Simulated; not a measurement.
**C₂H₂F₄: single-point calculation**

- system: C₂H₂F₄
- method: RKS PBE0-D4/def2-TZVPP

The geometry is the product side of a reaction. The reaction was set up to form F1–H8 and to break F1–C2 and C5–H8 (atoms counted from 1 in the order of the input); sticks are drawn by distance alone. The geometry comes from this level: PBE0-D4/def2-TZVP.

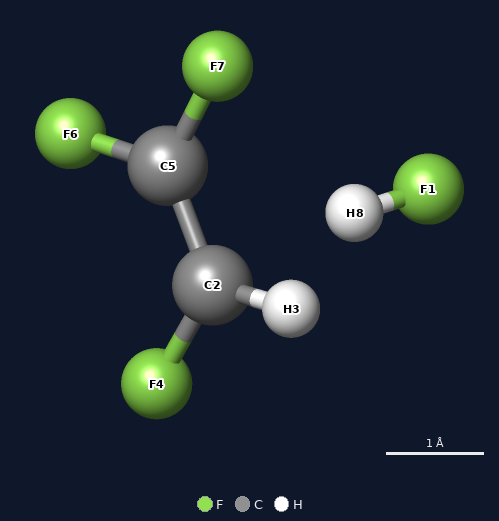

The input geometry (ball-and-stick view, seen at a tilt; atoms are numbered from 1 in the order of the input). Bond lengths as drawn: C–C 1.33 Å, C–F 1.30 to 1.33 Å, C–H 1.08 Å and F–H 0.93 Å.

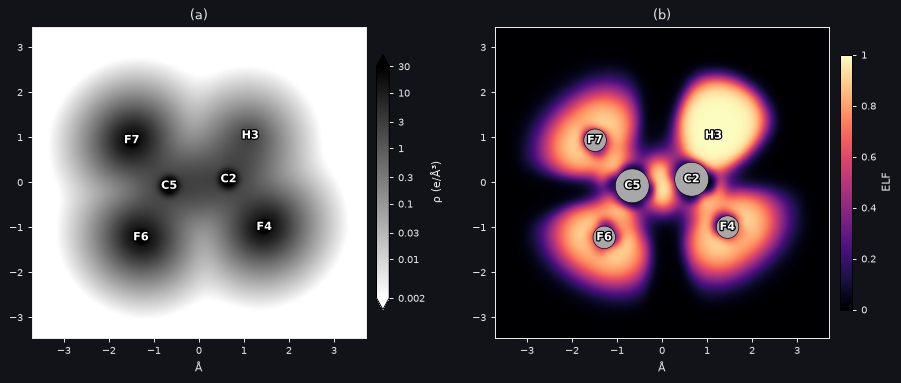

(a) total electron density; (b) ELF on the plane of atoms H3, C2 and C5. Grey discs, where drawn, cover atomic cores. Atoms in the plane: C, H and F. C–C (1.33 Å): ρ is about 2.4 e/Å³ halfway; the ELF peaks at about 0.95 between the atoms; a double or triple bond.

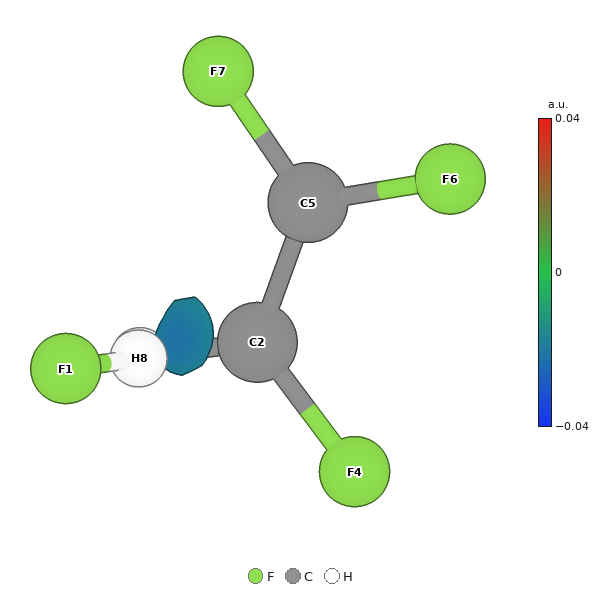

Non-covalent interaction (NCI) plot: the surface where the reduced density gradient is 0.4, for densities under 0.05 a.u., coloured by sign(λ₂)ρ; seen at an oblique angle.

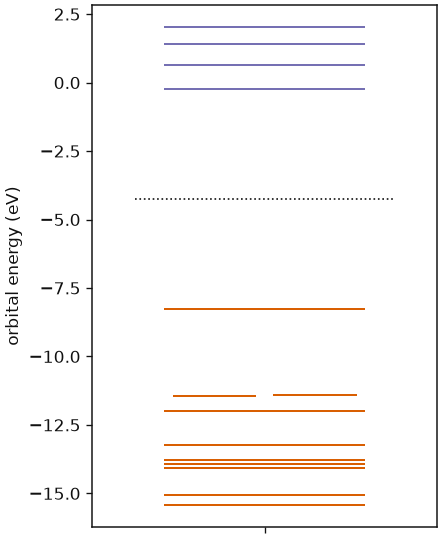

Orbital energies near the frontier; the dotted line parts filled from empty levels, and levels within 0.02 eV of each other stand side by side. Highest filled −8.27 eV, lowest empty −0.23 eV, 8.04 eV apart.

These pictures come from the run below.

**The input**
```yaml
crystal:
  periodic: [false, false, false]
  atoms:
    - {symbol: F, position_ang: [-2.280867, 0.087572, 0.937819]}
    - {symbol: C, position_ang: [0.424931, -0.649321, -0.437381]}
    - {symbol: H, position_ang: [-0.182363, -0.923875, -1.288248]}
    - {symbol: F, position_ang: [0.917761, -1.648058, 0.290279]}
    - {symbol: C, position_ang: [0.734169, 0.609159, -0.152141]}
    - {symbol: F, position_ang: [1.498180, 0.982560, 0.834946]}
    - {symbol: F, position_ang: [0.297526, 1.622279, -0.852908]}
    - {symbol: H, position_ang: [-1.409236, -0.080215, 0.667734]}
basis:
  gaussian: {orbitals: def2-TZVPP}
hamiltonian: {xc: pbe0, dispersion: d4}
output: {orbitals: {seedname: orbitals}}
```

Launch command:
```bash
dft run in.yaml --threads 4 --pin off --events-out ev --progress --plain --max-ram 9574MiB
```

**Output**
```
Functional definition: PBE0
  name "PBE0"
  cite "Adamo & Barone, J. Chem. Phys. 110, 6158 (1999) doi:10.1063/1.478522"
  cite "Perdew, Burke & Ernzerhof, Phys. Rev. Lett. 77, 3865 (1996) doi:10.1103/PhysRevLett.77.3865"
  parent pbe
  parameter a = 0.25
  parameter kappa = 0.804
  parameter beta = 0.06672455060314922
  exchange = (1 - a)*pbe_x(kappa = kappa, mu = beta*pi^2/3) + a*exact_x
  correlation = pbe_c(beta = beta)
1102 factors; their error is unknown
mean field evaluation 1: about -12962.2748 eV, gradient 4.7e1 eV
mean field evaluation 2: about -12960.4625 eV, gradient 5.9e1 eV
mean field evaluation 4: about -12965.5587 eV, gradient 2.2e0 eV
mean field evaluation 8: about -12965.5634 eV, gradient 3.6e-2 eV
mean field evaluation 16: about -12965.6110 eV, gradient 1.4e-4 eV
mean field -12965.61095514 eV, -476.4774141947 hartree, gradient 4.7e-5 eV, S^2 0.000000; 0 other end points of the search recorded, 0 dependent functions left out
reference -12965.61097351 eV, -476.4774148699 hartree; 25, 25 occupied and 189, 189 virtual orbitals, 1102 factors
Total energy: -12965.70243647 eV, -476.4807760715 hartree
```

**Summary**

| quantity | value |
| --- | --- |
| outcome | converged |
| total energy | −12965.7024 eV |
| mean-field energy | −12965.6110 eV |
| dispersion energy | −0.0915 eV |
| SCF solution under orbital rotations | stable |
| HOMO | −8.27 eV |
| LUMO | −0.23 eV |
| hardware | 4 threads of Arm Neoverse V1, 23 GiB of memory available, shared host |
| wall time | 2 s (CPU time 7.1 s) |
| peak memory | 0.44 GiB |
